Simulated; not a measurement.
**AlN: energies, forces and stress near the listed structure**

Aim: see how energy, forces, stress and gap of AlN answer to moves of single atoms, swapped elements, distortions that keep the symmetry, other functionals. Nothing is relaxed unless a step says so.

Computed with an electronic-structure code (DFT PBEsol, scalar-relativistic, plane waves, PAW, unless a step's input says otherwise).

1 further run of the same task is left out (set aside as unsound or not needed).

**1. The system as given**

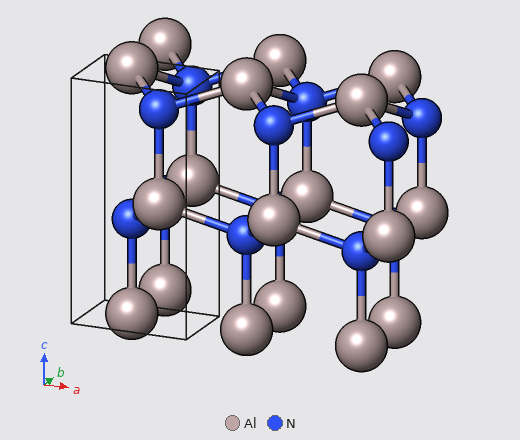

The starting structure, seen slightly off an axis (aluminium light grey, nitrogen blue). 3×2×1 cells are drawn. Atoms on the faces are drawn again on the opposite ones.

Coordinates:

```cif
data_structure
_symmetry_space_group_name_H-M 'P6_3mc'
_symmetry_Int_Tables_number 186
_cell_length_a 3.1110
_cell_length_b 3.1110
_cell_length_c 4.9780
_cell_angle_alpha 90.000
_cell_angle_beta 90.000
_cell_angle_gamma 120.000
_cell_volume 41.72
loop_
_atom_site_label
_atom_site_type_symbol
_atom_site_symmetry_multiplicity
_atom_site_Wyckoff_symbol
_atom_site_fract_x
_atom_site_fract_y
_atom_site_fract_z
_atom_site_occupancy
Al1 Al 2 b 0.33333 0.66667 0.00000 1
N1 N 2 b 0.33333 0.66667 0.38500 1
```

The structure comes from the Crystallography Open Database.

**2. Another functional, on a distorted cell: r2SCAN**

Against the listed cell: strain xx, yy, zz, yz, xz, xy = +2.5, +2.5, +4.0, +0.0, +0.0, +0.0 %; atoms moved by 0.10 Å root mean square, at most 0.10 Å.

Contents of input.yaml:

```yaml
crystal:
  lattice:
    - [3.1900216063, 0.0, 0.0]
    - [-1.5950108031, 2.7626397496, 0.0]
    - [0.0, 0.0, 5.1791112]
  atoms:
    - { symbol: Al, position: [0.3333333333, 0.6666666667, -0.0200883889] }
    - { symbol: Al, position: [0.6666666667, 0.3333333333, 0.4799116111] }
    - { symbol: "N", position: [0.3333333333, 0.6666666667, 0.4050883889] }
    - { symbol: "N", position: [0.6666666667, 0.3333333333, 0.9050883889] }
basis:
  ecutwfc: 500
kpoints:
  mp_grid: { grid: [9, 9, 6] }
hamiltonian:
  xc: r2scan
scf:
  occupations: { method: gaussian, width: 0.02 }
output:
  forces: true
  stress: true
  eigenvalues: true
```

The run is started by

```
$ dft run input.yaml --threads 1 --pin off --max-ram 1331MiB --backend cpu --events-out ev --progress --plain --runs-dir out
```

Output, cut to the lines that bear on the results:

```text
Warning: RAYON_NUM_THREADS=1 ignored (pool sized by the plan → 1); use --threads N
[...]
Pseudopotentials: kind: paw
Pseudopotential: Al, paw, valence charge 3, recommended cutoff 500 eV (meta_gga), Al.paw
Pseudopotential: N, paw, valence charge 5, recommended cutoff 500 eV (meta_gga), N.paw
Functional definition: r2SCAN
[...]
Crystal: 4 atoms, lattice volume = 45.643 Å³
Basis set: ecut = 500 eV, 1141 PW (Γ), exchange–correlation on 96×96×160 points (64 copies of the dense FFT grid, shifted against one another)
Bands: 12, of which v1, the nominal top of the filled ones, is band 8 counted from 1 (7 counted from 0)
Symmetry: 12 space group operations
Space group: P63mc (ITA 186), of the structure as read, at distance tolerance 3.6e-5 Å
k-points: 48 of 486 (time reversal used)
[...]
SCF iter   1: F=—  HF=-1856.277383 eV  |F-HF|=—  |Δ(HF+E_count)|=         —  Δρ=6.79e-3  dr2=2.25e-2  dr2_τ=2.59e-1  ethr=1.77e-3  ⟨swp⟩=6.3  Hψ=3940  notcnv=0
[...]
SCF iter   6: F=-1856.393512 eV  HF=-1856.393512 eV  |F-HF|=8.35e-10  |Δ(HF+E_count)|=   1.88e-7  Δρ=7.31e-6  dr2=2.49e-8  dr2_τ=5.82e-10  ethr=6.25e-10  ⟨swp⟩=5.0  Hψ=2892  notcnv=0
[...]
SCF converged after 6 iterations
Free energy (F): -1856.393512 eV
[...]
E sigma→0 (E₀):  -1856.393512 eV
Fermi energy:    8.281082 eV
[...]
--- Forces (eV/Å), atoms counted from 1 ---
  atom   1  Al     0.00000000     0.00000000     1.13875900
  atom   2  Al     0.00000000    -0.00000000     1.13875900
  atom   3  N     -0.00000000     0.00000000    -1.13891827
  atom   4  N     -0.00000000    -0.00000000    -1.13891827
[...]
--- Stress (GPa, compression-positive) ---
       -9.859826      -0.000000      -0.000000
       -0.000000      -9.859826       0.000000
       -0.000000       0.000000     -19.236456
  P = ⅓ Tr σ = -12.9854 GPa (-129.854 kbar)
--- Band table (eV; the first three rows and the last of 48) ---
  k-point 0: bands = ["-9.4925", "-7.7471", "0.5909", "4.8745", "4.8745", "5.4681", "5.4681", "6.5892", "9.9730", "12.8473", "17.0586", "17.3834"]
[...]
```

Wall time 12 s (1 thread of an x86-64 CPU, shared host); peak memory 0.45 GiB.

**3. Substitution of an element, cell strained: Al → B, first probe**

Against the listed cell: B takes all sites of Al, and lengths are scaled by 0.884 as a first guess of the size; strain xx, yy, zz, yz, xz, xy = -2.1, -2.1, -3.6, +0.0, +0.0, +0.0 %; atoms moved by 0.25 Å root mean square, at most 0.25 Å.

Contents of input.yaml:

```yaml
crystal:
  lattice:
    - [2.6929376133, 0.0, 0.0]
    - [-1.3464688067, 2.3321523839, 0.0]
    - [0.0, 0.0, 4.2430071671]
  atoms:
    - { symbol: B, position: [0.3333333333, 0.6666666667, 0.0502209723] }
    - { symbol: B, position: [0.6666666667, 0.3333333333, 0.5502209723] }
    - { symbol: "N", position: [0.3333333333, 0.6666666667, 0.3347790277] }
    - { symbol: "N", position: [0.6666666667, 0.3333333333, 0.8347790277] }
basis:
  ecutwfc: 420
kpoints:
  mp_grid: { grid: [9, 9, 4] }
hamiltonian:
  xc: pbesol
scf:
  occupations: { method: gaussian, width: 0.1 }
output:
  forces: true
  stress: true
  eigenvalues: true
```

The run is started by

```
$ dft run input.yaml --threads 1 --pin off --max-ram 1331MiB --backend cpu --events-out ev --progress --plain --runs-dir out
```

Output, cut to the lines that bear on the results:

```text
Warning: RAYON_NUM_THREADS=1 ignored (pool sized by the plan → 1); use --threads N
[...]
[... 1 set-up line as earlier in the session ...]
Pseudopotential: B, paw, valence charge 3, recommended cutoff 420 eV (normal), B.paw
Pseudopotential: N, paw, valence charge 5, recommended cutoff 420 eV (normal), N.paw
Functional definition: PBEsol
[...]
Crystal: 4 atoms, lattice volume = 26.648 Å³
Basis set: ecut = 420 eV, 537 PW (Γ), exchange–correlation on 36×36×60 points (8 copies of the dense FFT grid, shifted against one another)
Bands: 12, of which v1, the nominal top of the filled ones, is band 8 counted from 1 (7 counted from 0)
[... 1 set-up line as earlier in the session ...]
Space group: P63mc (ITA 186), of the structure as read, at distance tolerance 3.0e-5 Å
k-points: 36 of 324 (time reversal used)
[...]
SCF iter   1: F=—  HF=-1062.218603 eV  |F-HF|=—  |Δ(HF+E_count)|=         —  Δρ=9.77e-3  dr2=1.70e-2  ethr=1.77e-3  ⟨swp⟩=5.6  Hψ=2468  notcnv=0
[...]
SCF iter   6: F=-1062.212915 eV  HF=-1062.212915 eV  |F-HF|=8.64e-12  |Δ(HF+E_count)|=  8.30e-10  Δρ=7.43e-7  dr2=7.01e-11  ethr=1.08e-11  ⟨swp⟩=1.8  Hψ=1398  notcnv=0
[...]
SCF converged after 6 iterations
Free energy (F): -1062.212915 eV
[...]
E sigma→0 (E₀):  -1062.212915 eV
Fermi energy:    10.451684 eV
[...]
--- Forces (eV/Å), atoms counted from 1 ---
  atom   1  B      0.00000000    -0.00000000   -16.36850212
  atom   2  B      0.00000000    -0.00000000   -16.36850212
  atom   3  N      0.00000000    -0.00000000    16.36850635
  atom   4  N      0.00000000     0.00000000    16.36850635
[...]
--- Stress (GPa, compression-positive) ---
      -22.403291      -0.000000       0.000000
       -0.000000     -22.403291       0.000000
        0.000000      -0.000000     138.924061
  P = ⅓ Tr σ = 31.3725 GPa (313.725 kbar)
--- Band table (eV; the first three rows and the last of 36) ---
  k-point 0: bands = ["-10.0201", "-6.7901", "-0.9078", "5.1555", "7.0476", "7.0476", "9.8214", "9.8214", "16.6289", "16.6518", "16.6518", "17.3967"]
[...]
```

Wall time 2.6 s (1 thread of an x86-64 CPU, shared host); peak memory 0.3 GiB.

**4. One atom moved**

What differs from the listed cell: atom 2 (Al) moved by 0.23 Å.

Contents of input.yaml:

```yaml
crystal:
  lattice:
    - [3.1110021516, 0.0, 0.0]
    - [-1.5555010758, 2.6942068945, 0.0]
    - [0.0, 0.0, 4.978]
  atoms:
    - { symbol: Al, position: [0.3333333333, 0.6666666667, 0.0] }
    - { symbol: Al, position: [0.7084229254, 0.4168458506, 0.5] }
    - { symbol: "N", position: [0.3333333333, 0.6666666667, 0.385] }
    - { symbol: "N", position: [0.6666666667, 0.3333333333, 0.885] }
basis:
  ecutwfc: 420
kpoints:
  mp_grid: { grid: [9, 9, 6] }
hamiltonian:
  xc: pbesol
scf:
  occupations: { method: gaussian, width: 0.02 }
output:
  forces: true
  stress: true
  eigenvalues: true
  write_density: true
  write_potential: true
  elf: true
  volumetric_format: npy
```

The run is started by

```
$ dft run input.yaml --threads 1 --pin off --max-ram 1331MiB --backend cpu --events-out ev --progress --plain --runs-dir out
```

Output, cut to the lines that bear on the results:

```text
Warning: RAYON_NUM_THREADS=1 ignored (pool sized by the plan → 1); use --threads N
[...]
[... 1 set-up line as earlier in the session ...]
Pseudopotential: Al, paw, valence charge 3, recommended cutoff 420 eV (normal), Al.paw
[... 2 set-up lines as earlier in the session ...]
[...]
Crystal: 4 atoms, lattice volume = 41.724 Å³
Basis set: ecut = 420 eV, 809 PW (Γ), exchange–correlation on 48×48×72 points (8 copies of the dense FFT grid, shifted against one another)
Bands: 12, of which v1, the nominal top of the filled ones, is band 8 counted from 1 (7 counted from 0)
Symmetry: 2 space group operations
Space group: Cm (ITA 8), of the structure as read, at distance tolerance 3.5e-5 Å
k-points: 140 of 486 (time reversal used)
[...]
SCF iter   1: F=—  HF=-1811.606463 eV  |F-HF|=—  |Δ(HF+E_count)|=         —  Δρ=1.03e-2  dr2=4.69e-2  ethr=1.77e-3  ⟨swp⟩=6.2  Hψ=11620  notcnv=0
[...]
SCF iter   6: F=-1811.592948 eV  HF=-1811.592948 eV  |F-HF|=4.97e-10  |Δ(HF+E_count)|=  2.26e-10  Δρ=3.33e-6  dr2=1.90e-9  ethr=2.99e-10  ⟨swp⟩=5.0  Hψ=8955  notcnv=0
[...]
SCF converged after 6 iterations
Free energy (F): -1811.592948 eV
[...]
E sigma→0 (E₀):  -1811.592948 eV
Fermi energy:    9.194873 eV
[...]
--- Forces (eV/Å), atoms counted from 1 ---
  atom   1  Al    -0.00000000     0.10275089     0.22537479
  atom   2  Al    -0.00000000    -2.50919890     0.77688976
  atom   3  N      0.00000000     2.07187656    -0.71213070
  atom   4  N      0.00000000     0.33458710    -0.29015450
[...]
--- Stress (GPa, compression-positive) ---
       12.149532       0.000000       0.000000
        0.000000      -2.476572      -2.340224
        0.000000      -2.340327      -0.063824
  P = ⅓ Tr σ = 3.2030 GPa (32.030 kbar)
--- Band table (eV; the first three rows and the last of 140) ---
  k-point 0: bands = ["-8.1088", "-5.9333", "1.0286", "5.8445", "6.3317", "6.6497", "6.9826", "7.2692", "11.1205", "13.5384", "17.5453", "18.0342"]
[...]
```

Wall time 19 s (1 thread of an x86-64 CPU, shared host); peak memory 0.38 GiB.

Axes a, b and c in the maps are those of this run's conventional cell (a, b, c = 5.388, 3.111, 4.978 Å).

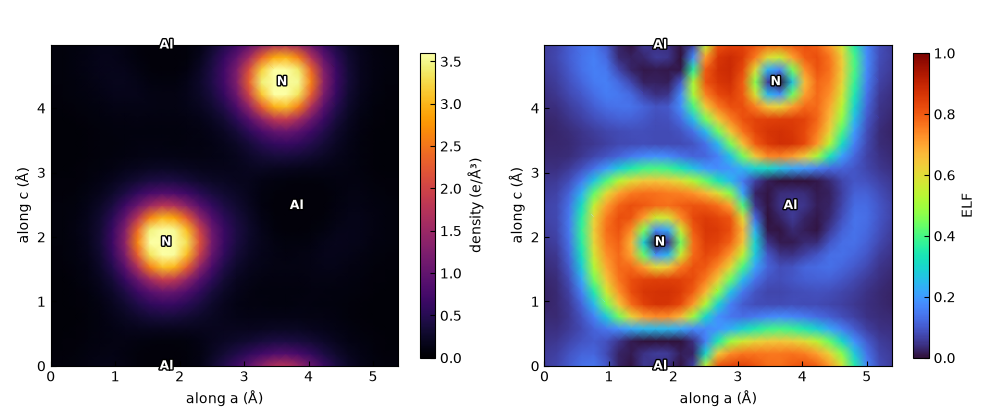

Density (left) and ELF (right) in a lattice plane of the grid's cell (edges 5.39 and 4.98 Å, at 0.000 of the third edge), which holds Al and N. Only atoms in the plane are labelled. Both are smooth fields of the valence electrons: close to the nuclei they are not physical.

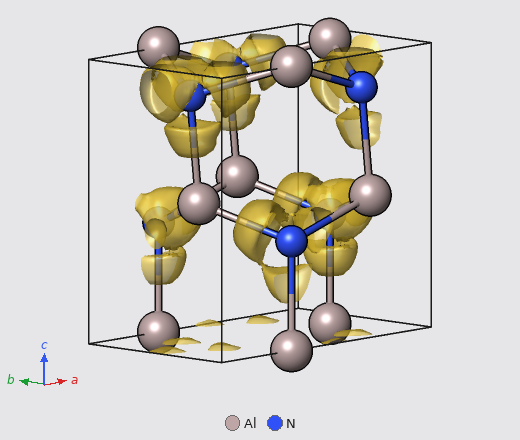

Surface of ELF = 0.82, drawn in one cell.

Outside the cores ELF peaks at 0.89 on the N–Al line, 0.7 Å from N; 0.88 on the Al–N line, 0.9 Å from Al.

(Part 1 of 2 ends here.)
